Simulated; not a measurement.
**Run report: C$_{3}$H$_{10}$NTa, molecular dynamics (part 1 of 3)**

The run: molecular dynamics of C$_{3}$H$_{10}$NTa. Method and program: RKS PBE-d3bjatm/def2-SVP.

The geometry comes from this level: PBE0-D4/def2-TZVP.

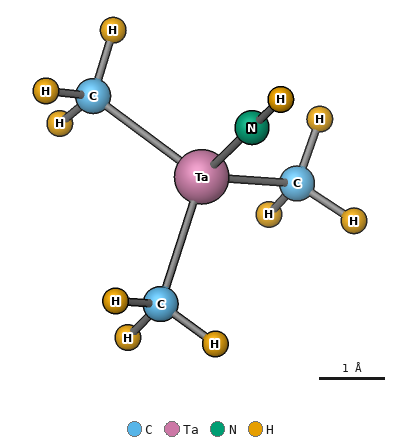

The structure as given in the input (ball-and-stick view, seen at a tilt). Sticks mark near contacts. Bond lengths as drawn: C–H 1.10 Å, C–Ta 2.16 Å, H–N 1.01 Å and N–Ta 1.76 Å.

**Key numbers**

| quantity | value |
| --- | --- |
| outcome | finished |
| mean temperature over the second half | 271 K |
| trajectory | 30 steps, 30 fs |
| ensemble | nve |
| temperature in the input | 500 K |
| time step | 1 fs |
| potential energy (last step) | −6306.8618 eV |
| mean-field energy (last step) | −6306.5535 eV |
| dispersion energy (last step) | −0.3083 eV |
| SCF solution under orbital rotations (last step) | stable |
| largest force (length of the vector) (last step) | 3.189 eV/Å |
| dipole moment (last step) | 0.40 D |
| hardware | 4 threads of Arm Neoverse V2, 23 GiB of memory available, shared host |
| wall time | 52 s (CPU time 3.3 min) |
| peak memory | 0.62 GiB |

**Remarks**

So short a trajectory is not equilibrated.

**Input file**
```yaml
crystal:
  periodic: [false, false, false]
  atoms:
    - {symbol: C, position_ang: [-1.823054, 0.997041, 0.297538]}
    - {symbol: Ta, position_ang: [0.083050, 0.120589, -0.230790]}
    - {symbol: C, position_ang: [1.590725, 0.506469, 1.272063]}
    - {symbol: C, position_ang: [-0.095752, -1.990488, -0.668939]}
    - {symbol: N, position_ang: [0.618793, 0.909234, -1.710796]}
    - {symbol: H, position_ang: [-2.570213, 0.860552, -0.491550]}
    - {symbol: H, position_ang: [-2.209894, 0.529860, 1.214417]}
    - {symbol: H, position_ang: [-1.739083, 2.074227, 0.478210]}
    - {symbol: H, position_ang: [1.729649, 1.578525, 1.447968]}
    - {symbol: H, position_ang: [2.565789, 0.098764, 0.983882]}
    - {symbol: H, position_ang: [1.298670, 0.042214, 2.224814]}
    - {symbol: H, position_ang: [-0.834070, -2.180449, -1.455664]}
    - {symbol: H, position_ang: [-0.413978, -2.535188, 0.231394]}
    - {symbol: H, position_ang: [0.852449, -2.422021, -1.006761]}
    - {symbol: H, position_ang: [0.925118, 1.359870, -2.556386]}
basis:
  gaussian: {orbitals: def2-SVP}
hamiltonian: {xc: {name: PBE}, dispersion: d3bjatm}
md: {timestep: 1 fs, n_steps: 30, ensemble: nve, temperature: 500, initial_velocities: maxwell_boltzmann, seed: 127}
```

Run as:
```bash
dft run in.yaml --threads 4 --pin off --events-out ev --progress --plain --max-ram 11315MiB
```

**Log**
```
Functional definition: PBE
  name "PBE"
  cite "Perdew, Burke & Ernzerhof, Phys. Rev. Lett. 77, 3865 (1996) doi:10.1103/PhysRevLett.77.3865"
  parent pbe
  parameter kappa = 0.804
  parameter beta = 0.06672455060314922
  exchange = pbe_x(kappa = kappa, mu = beta*pi^2/3)
  correlation = pbe_c(beta = beta)
1530 factors; their error is unknown
mean field evaluation 1: about -6276.2995 eV, gradient 1.2e2 eV
mean field evaluation 2: about -6109.9666 eV, gradient 2.5e2 eV
mean field evaluation 4: about -6305.8968 eV, gradient 2.5e1 eV
mean field evaluation 8: about -6307.2583 eV, gradient 6.0e-1 eV
mean field evaluation 16: about -6307.1901 eV, gradient 2.4e-3 eV
mean field -6307.19014476 eV, -231.7849626530 hartree, gradient 5.9e-5 eV, S^2 0.000000; 0 other end points of the search recorded, 0 dependent functions left out
the calculation of the forces begins
reference -6307.19020691 eV, -231.7849649368 hartree; 24, 24 occupied and 114, 114 virtual orbitals, 1530 factors
md step     0: t =     0.00 fs  T =   500.0 K  F+E_penalty+E_count = -6307.49867723 eV  E_kin = 0.840190 eV  conserved = -6306.65848724 eV  (31 SCF iters)
these checks for a lower state are left out or cut short: starts, cluster_reference, orbital_swaps, neighbouring_geometries, increment
1530 factors; their error is unknown
mean field -6306.99395546 eV, -231.7777528291 hartree, gradient 1.0e-5 eV, S^2 0.000000; 0 other end points of the search recorded, 0 dependent functions left out
the calculation of the forces begins
reference -6306.99401763 eV, -231.7777551137 hartree; 24, 24 occupied and 114, 114 virtual orbitals, 1530 factors
md step     1: t =     1.00 fs  T =   394.9 K  F+E_penalty+E_count = -6307.30264374 eV  E_kin = 0.663593 eV  conserved = -6306.63905097 eV  (32 SCF iters, 3 dispersion substeps)
[... from here on the SCF iterations and repeated set-up lines of each step are left out, up to the last step ...]
md step     2: t =     2.00 fs  T =   275.6 K  F+E_penalty+E_count = -6307.07712270 eV  E_kin = 0.463181 eV  conserved = -6306.61394148 eV  (32 SCF iters, 3 dispersion substeps)
md step     3: t =     3.00 fs  T =   314.3 K  F+E_penalty+E_count = -6307.15940486 eV  E_kin = 0.528196 eV  conserved = -6306.63120868 eV  (33 SCF iters, 3 dispersion substeps)
md step     4: t =     4.00 fs  T =   405.2 K  F+E_penalty+E_count = -6307.32993611 eV  E_kin = 0.680930 eV  conserved = -6306.64900571 eV  (33 SCF iters, 3 dispersion substeps)
md step     5: t =     5.00 fs  T =   397.4 K  F+E_penalty+E_count = -6307.31134530 eV  E_kin = 0.667838 eV  conserved = -6306.64350749 eV  (32 SCF iters, 3 dispersion substeps)
md step     6: t =     6.00 fs  T =   305.3 K  F+E_penalty+E_count = -6307.14622386 eV  E_kin = 0.512985 eV  conserved = -6306.63323865 eV  (33 SCF iters, 3 dispersion substeps)
md step     7: t =     7.00 fs  T =   212.2 K  F+E_penalty+E_count = -6306.98356828 eV  E_kin = 0.356551 eV  conserved = -6306.62701763 eV  (32 SCF iters, 3 dispersion substeps)
md step     8: t =     8.00 fs  T =   179.7 K  F+E_penalty+E_count = -6306.92676910 eV  E_kin = 0.301938 eV  conserved = -6306.62483130 eV  (33 SCF iters, 3 dispersion substeps)
md step     9: t =     9.00 fs  T =   224.9 K  F+E_penalty+E_count = -6307.00834641 eV  E_kin = 0.377893 eV  conserved = -6306.63045368 eV  (33 SCF iters, 3 dispersion substeps)
md step    10: t =    10.00 fs  T =   300.6 K  F+E_penalty+E_count = -6307.14578263 eV  E_kin = 0.505153 eV  conserved = -6306.64062936 eV  (33 SCF iters, 3 dispersion substeps)
md step    11: t =    11.00 fs  T =   328.9 K  F+E_penalty+E_count = -6307.19857657 eV  E_kin = 0.552697 eV  conserved = -6306.64588002 eV  (32 SCF iters, 3 dispersion substeps)
md step    12: t =    12.00 fs  T =   270.3 K  F+E_penalty+E_count = -6307.09679361 eV  E_kin = 0.454149 eV  conserved = -6306.64264451 eV  (32 SCF iters, 3 dispersion substeps)
md step    13: t =    13.00 fs  T =   176.5 K  F+E_penalty+E_count = -6306.92088525 eV  E_kin = 0.296652 eV  conserved = -6306.62423312 eV  (33 SCF iters, 3 dispersion substeps)
md step    14: t =    14.00 fs  T =   174.2 K  F+E_penalty+E_count = -6306.91766272 eV  E_kin = 0.292708 eV  conserved = -6306.62495475 eV  (33 SCF iters, 3 dispersion substeps)
md step    15: t =    15.00 fs  T =   259.0 K  F+E_penalty+E_count = -6307.07640062 eV  E_kin = 0.435224 eV  conserved = -6306.64117707 eV  (33 SCF iters, 3 dispersion substeps)
md step    16: t =    16.00 fs  T =   310.5 K  F+E_penalty+E_count = -6307.16444967 eV  E_kin = 0.521692 eV  conserved = -6306.64275731 eV  (33 SCF iters, 3 dispersion substeps)
md step    17: t =    17.00 fs  T =   288.8 K  F+E_penalty+E_count = -6307.12302790 eV  E_kin = 0.485256 eV  conserved = -6306.63777148 eV  (31 SCF iters, 3 dispersion substeps)
md step    18: t =    18.00 fs  T =   225.3 K  F+E_penalty+E_count = -6307.01272324 eV  E_kin = 0.378666 eV  conserved = -6306.63405753 eV  (33 SCF iters, 3 dispersion substeps)
md step    19: t =    19.00 fs  T =   165.1 K  F+E_penalty+E_count = -6306.90409445 eV  E_kin = 0.277496 eV  conserved = -6306.62659825 eV  (35 SCF iters, 3 dispersion substeps)
md step    20: t =    20.00 fs  T =   180.4 K  F+E_penalty+E_count = -6306.92279822 eV  E_kin = 0.303208 eV  conserved = -6306.61958980 eV  (32 SCF iters, 3 dispersion substeps)
md step    21: t =    21.00 fs  T =   308.7 K  F+E_penalty+E_count = -6307.15394752 eV  E_kin = 0.518740 eV  conserved = -6306.63520787 eV  (33 SCF iters, 3 dispersion substeps)
md step    22: t =    22.00 fs  T =   424.9 K  F+E_penalty+E_count = -6307.37081322 eV  E_kin = 0.713911 eV  conserved = -6306.65690225 eV  (32 SCF iters, 3 dispersion substeps)
md step    23: t =    23.00 fs  T =   371.4 K  F+E_penalty+E_count = -6307.27470881 eV  E_kin = 0.624031 eV  conserved = -6306.65067811 eV  (32 SCF iters, 3 dispersion substeps)
md step    24: t =    24.00 fs  T =   210.4 K  F+E_penalty+E_count = -6306.97458099 eV  E_kin = 0.353590 eV  conserved = -6306.62099127 eV  (32 SCF iters, 3 dispersion substeps)
md step    25: t =    25.00 fs  T =   168.2 K  F+E_penalty+E_count = -6306.89724654 eV  E_kin = 0.282696 eV  conserved = -6306.61455033 eV  (33 SCF iters, 3 dispersion substeps)
md step    26: t =    26.00 fs  T =   294.3 K  F+E_penalty+E_count = -6307.13473012 eV  E_kin = 0.494572 eV  conserved = -6306.64015851 eV  (33 SCF iters, 3 dispersion substeps)
md step    27: t =    27.00 fs  T =   400.8 K  F+E_penalty+E_count = -6307.32683944 eV  E_kin = 0.673479 eV  conserved = -6306.65336009 eV  (32 SCF iters, 3 dispersion substeps)
md step    28: t =    28.00 fs  T =   357.4 K  F+E_penalty+E_count = -6307.24664142 eV  E_kin = 0.600544 eV  conserved = -6306.64609775 eV  (32 SCF iters, 3 dispersion substeps)
md step    29: t =    29.00 fs  T =   219.4 K  F+E_penalty+E_count = -6306.99474601 eV  E_kin = 0.368593 eV  conserved = -6306.62615268 eV  (32 SCF iters, 3 dispersion substeps)
these checks for a lower state are left out or cut short: starts, cluster_reference, orbital_swaps, neighbouring_geometries, increment
1530 factors; their error is unknown
mean field evaluation 256: about -6306.5534 eV, gradient 1.3e-5 eV
mean field -6306.55344190 eV, -231.7615642545 hartree, gradient 1.3e-5 eV, S^2 0.000000; 0 other end points of the search recorded, 0 dependent functions left out
the calculation of the forces begins
reference -6306.55350326 eV, -231.7615665094 hartree; 24, 24 occupied and 114, 114 virtual orbitals, 1530 factors
1530 factors; their error is unknown
mean field -6306.55344190 eV, -231.7615642545 hartree, gradient 1.7e-5 eV, S^2 0.000000; 1 other end points of the search recorded, 0 dependent functions left out
the calculation of the forces begins
reference -6306.55350326 eV, -231.7615665094 hartree; 24, 24 occupied and 114, 114 virtual orbitals, 1530 factors
md step    30: t =    30.00 fs  T =   145.1 K  F+E_penalty+E_count = -6306.86171487 eV  E_kin = 0.243837 eV  conserved = -6306.61787784 eV  (33 SCF iters, 3 dispersion substeps)
```

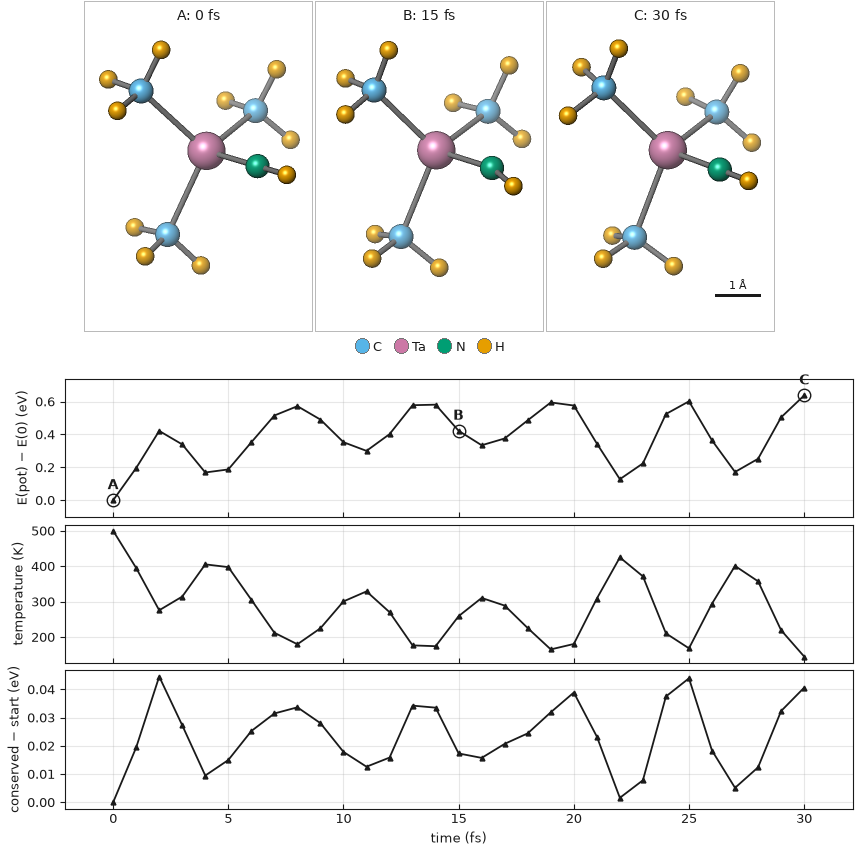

Frames of the molecular dynamics (ball-and-stick, seen at a tilt) above the curves, on which the letters mark them. The trajectory kept here has 31 frames over 30 fs. The temperature starts at 500 K, ranges from 145 to 500 K and averages 271 K over the second half. The potential energy ends 0.637 eV above its first value. The conserved quantity stays within 0.045 eV. After an unweighted best fit of the last frame on the first, the root-mean-square displacement is 0.24 Å, and H8 has moved furthest (0.41 Å).

```
Total energy: -6306.86177623 eV, -231.7728953319 hartree
Atom 0 at    -1.790789     1.113655     0.265810 Å, force     0.471338    -0.566695     3.102245 eV/Å
Atom 1 at     0.081785     0.103648    -0.239608 Å, force    -1.098903    -1.131423     2.708975 eV/Å
Atom 2 at     1.554262     0.529057     1.299737 Å, force    -1.404352    -0.838167     1.228363 eV/Å
Atom 3 at    -0.025429    -2.022024    -0.656489 Å, force    -0.938312    -0.691251    -1.417323 eV/Å
Atom 4 at     0.570918     0.995063    -1.633333 Å, force     0.104335    -0.448846     0.209833 eV/Å
Atom 5 at    -2.666284     0.864189    -0.309701 Å, force    -0.963216    -0.325004    -0.591528 eV/Å
Atom 6 at    -2.070753     0.951189     1.464785 Å, force     0.614822     0.263714    -2.593313 eV/Å
Atom 7 at    -1.599215     2.187013     0.130380 Å, force    -0.000016     0.440938     0.030074 eV/Å
Atom 8 at     1.661905     1.613603     1.414819 Å, force    -0.145129     0.484476     0.464551 eV/Å
Atom 9 at     2.525121     0.203445     0.996599 Å, force     1.456001    -0.612400    -0.510433 eV/Å
Atom 10 at     1.323637    -0.039329     2.305672 Å, force     0.173618     1.075044    -1.350075 eV/Å
Atom 11 at    -1.073718    -2.228530    -1.206889 Å, force     1.838908     0.200262     0.975968 eV/Å
Atom 12 at    -0.026008    -2.538999     0.331968 Å, force    -0.272936     0.003961     0.096899 eV/Å
Atom 13 at     0.801124    -2.541899    -1.242708 Å, force    -0.721297     0.503028     0.196864 eV/Å
Atom 14 at     0.832991     1.501191    -2.408112 Å, force     0.885140     1.642363    -2.551100 eV/Å
Dipole moment:    -0.015781    -0.050423     0.063297 e Å
```

**Trajectory as extended XYZ (Å, eV, eV/Å), 31 frames, from step=0 to step=30**
```
15
Properties=species:S:1:pos:R:3:forces:R:3 step=0 time_fs=0.0 energy=-6307.49868 temperature=500.0
C    -1.8231    0.9970    0.2975    0.4081  -0.1662  -0.1415
Ta    0.0830    0.1206   -0.2308   -0.3022  -0.4452   0.8353
C     1.5907    0.5065    1.2721   -0.3030  -0.0634  -0.3442
C    -0.0958   -1.9905   -0.6689    0.0491   0.4564   0.0602
N     0.6188    0.9092   -1.7108    0.0659   0.0973  -0.1827
H    -2.5702    0.8606   -0.4915   -0.3725  -0.0622  -0.4008
H    -2.2099    0.5299    1.2144   -0.1514  -0.2440   0.4356
H    -1.7391    2.0742    0.4782    0.0424   0.5414   0.0817
H     1.7296    1.5785    1.4480    0.0747   0.5395   0.0818
H     2.5658    0.0988    0.9839    0.4900  -0.1975  -0.1502
H     1.2987    0.0422    2.2248   -0.1710  -0.2331   0.4343
H    -0.8341   -2.1804   -1.4557   -0.3638  -0.0922  -0.4006
H    -0.4140   -2.5352    0.2314   -0.1513  -0.2242   0.4462
H     0.8524   -2.4220   -1.0068    0.4757  -0.2144  -0.1774
H     0.9251    1.3599   -2.5564    0.2092   0.3078  -0.5776
15
Properties=species:S:1:pos:R:3:forces:R:3 step=1 time_fs=1.0 energy=-6307.30264 temperature=394.9
C    -1.8232    1.0005    0.3022    0.6367   0.9507  -2.4005
Ta    0.0823    0.1187   -0.2307    0.0516   0.0252   0.3226
C     1.5912    0.5111    1.2772    0.8546   0.2553  -1.3109
C    -0.0931   -1.9874   -0.6713    0.6156   0.6229   1.4932
N     0.6246    0.9200   -1.7166   -0.6965  -1.0540   1.9431
H    -2.5897    0.8536   -0.5040    0.2241   0.0733   0.1974
H    -2.1898    0.5691    1.1801   -0.9210  -1.1268   2.2373
H    -1.7317    2.0924    0.4687    0.0074   0.1227  -0.0377
H     1.7386    1.5988    1.4541   -0.0036  -0.0402   0.0534
H     2.5984    0.0844    0.9820   -0.5390   0.2489   0.1362
H     1.2864    0.0291    2.1925   -0.3297  -0.4760   1.1275
H    -0.8196   -2.1605   -1.4204   -1.3547  -0.3669  -1.4023
H    -0.3964   -2.5314    0.2475   -0.1108  -0.0437   0.1713
H     0.8407   -2.4256   -1.0032    0.8252  -0.3456  -0.3444
H     0.8914    1.3528   -2.5439    0.7401   1.1541  -2.1861
15
Properties=species:S:1:pos:R:3:forces:R:3 step=2 time_fs=2.0 energy=-6307.07712 temperature=275.6
C    -1.8228    1.0047    0.3049    0.7451   1.7186  -3.8812
Ta    0.0815    0.1168   -0.2307    0.3614   0.4465  -0.0780
C     1.5924    0.5160    1.2813    1.5635   0.4616  -1.7628
C    -0.0899   -1.9838   -0.6725    1.0409   0.5416   2.3581
N     0.6299    0.9300   -1.7211   -0.9595  -1.5179   2.7841
H    -2.6070    0.8473   -0.5145    0.6587   0.1797   0.6484
H    -2.1786    0.5975    1.1671   -1.4022  -1.6256   3.3681
H    -1.7242    2.1118    0.4589   -0.0364  -0.2938  -0.1271
H     1.7475    1.6187    1.4608   -0.0849  -0.5594   0.0376
H     2.6258    0.0723    0.9815   -1.2301   0.5557   0.3284
H     1.2710    0.0115    2.1711   -0.3654  -0.5246   1.3863
H    -0.8182   -2.1441   -1.3986   -1.9025  -0.5182  -1.9027
H    -0.3799   -2.5280    0.2652   -0.0708   0.1361  -0.1347
H     0.8369   -2.4325   -1.0029    0.8754  -0.3603  -0.4149
H     0.8648    1.3567   -2.5524    0.8066   1.3602  -2.6097
```
